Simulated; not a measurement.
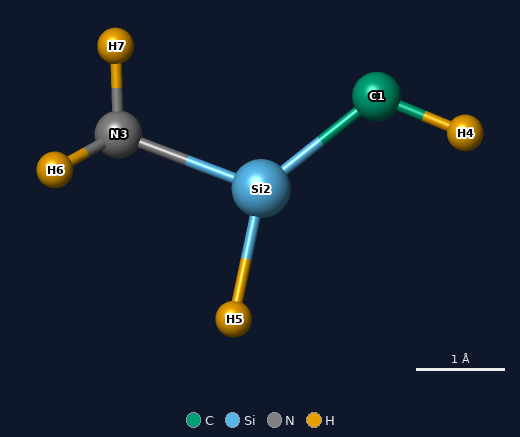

The input geometry (ball-and-stick view, seen at a tilt; atoms are numbered from 1 in the order of the input). Bond lengths as drawn: C–H 1.10 Å, C–Si 1.69 Å, H–N 1.01 Å, H–Si 1.53 Å and N–Si 1.76 Å.

Run report: CH4NSi (charge −1), single-point calculation

- system: CH4NSi, charge −1
- method: RHF-CCSD(T), frozen core/def2-TZVPPD

The geometry comes from this level: PBE0-D4/def2-TZVPD.

Input:
```yaml
crystal:
  periodic: [false, false, false]
  atoms:
    - {symbol: C, position_ang: [-1.371605, -0.747019, -0.114781]}
    - {symbol: Si, position_ang: [-0.203279, 0.439097, 0.163953]}
    - {symbol: N, position_ang: [1.455434, -0.012641, 0.561148]}
    - {symbol: H, position_ang: [-2.374456, -0.442196, -0.434816]}
    - {symbol: H, position_ang: [-0.061861, 1.959209, 0.185184]}
    - {symbol: H, position_ang: [1.894494, 0.529068, 1.292972]}
    - {symbol: H, position_ang: [1.531412, -0.999258, 0.776725]}
basis:
  gaussian: {orbitals: "def2-TZVPPD.json"}
total_charge: -1
correlation: {method: ccsd_t}
```

Run on 2 threads of Arm Neoverse V2, 23 GiB of memory available, shared host.

Run as:
```bash
dft run in.yaml --threads 2 --pin off --events-out ev --progress --plain --max-ram 4352MiB
```

Output:
```
Functional definition: HF
  name "HF"
  cite "Fock, Z. Phys. 61, 126 (1930) doi:10.1007/BF01340294"
  parent pbe
  exchange = exact_x
  correlation = 0
1093 factors; integrals over basis functions are off by at most 1.2e-3 eV
mean field evaluation 1: about -10432.8164 eV, gradient 3.2e1 eV
mean field evaluation 2: about -10432.8172 eV, gradient 3.2e1 eV
mean field evaluation 4: about -10436.0613 eV, gradient 4.6e0 eV
mean field evaluation 8: about -10436.1888 eV, gradient 4.0e-1 eV
mean field evaluation 16: about -10436.0605 eV, gradient 4.6e0 eV
mean field -10436.19201042 eV, -383.5229824781 hartree, gradient 3.9e-6 eV, S^2 0.000000; 0 other end points of the search recorded, 0 dependent functions left out; unrestricted orbitals would lower it
7 core orbitals not correlated: weight in the atoms' cores, before any rotation towards them, 1.000 or more for the frozen orbitals, at most 0.000 for the correlated occupied ones
reference -10436.19201042 eV, -383.5229824781 hartree; 9, 9 occupied and 174, 174 virtual orbitals, 1093 factors
second order -14.41315853 eV of doubles, -0.00000000 eV of singles
cycle   1  -14.48367745 eV  change   -7.1e-2 eV  update   1.1e-1
cycle   2  -14.90158762 eV  change   -4.2e-1 eV  update   3.6e-2
cycle   3  -15.01734276 eV  change   -1.2e-1 eV  update   2.1e-2
cycle   4  -15.01102577 eV  change    6.3e-3 eV  update   7.1e-3
cycle   5  -15.00712236 eV  change    3.9e-3 eV  update   4.5e-3
cycle   6  -15.00809616 eV  change   -9.7e-4 eV  update   1.8e-3
cycle   7  -15.00798885 eV  change    1.1e-4 eV  update   9.1e-4
cycle   8  -15.00784605 eV  change    1.4e-4 eV  update   3.9e-4
cycle   9  -15.00795511 eV  change   -1.1e-4 eV  update   1.5e-4
cycle  10  -15.00800134 eV  change   -4.6e-5 eV  update   5.8e-5
cycle  11  -15.00794320 eV  change    5.8e-5 eV  update   2.4e-5
cycle  12  -15.00796000 eV  change   -1.7e-5 eV  update   1.2e-5
```

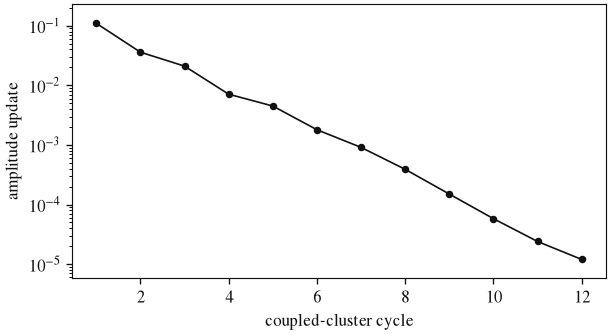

Convergence of the coupled-cluster equations: amplitude update against the coupled-cluster cycle. The residual falls at every step.

```
perturbative correction -0.78524458 eV, -0.0288572060 hartree
Total energy: -10451.98521501 eV, -384.1033720415 hartree
```

Summary:

- outcome: converged
- total energy: −10451.9852 eV
- mean-field energy: −10436.1920 eV
- CCSD correlation: −15.0080 eV
- (T) correction: −0.7852 eV
- T1 diagnostic: 0.020
- SCF solution under orbital rotations: stable within restricted orbitals
- wall time: 41 s (CPU time 80 s)
- peak memory: 2 GiB
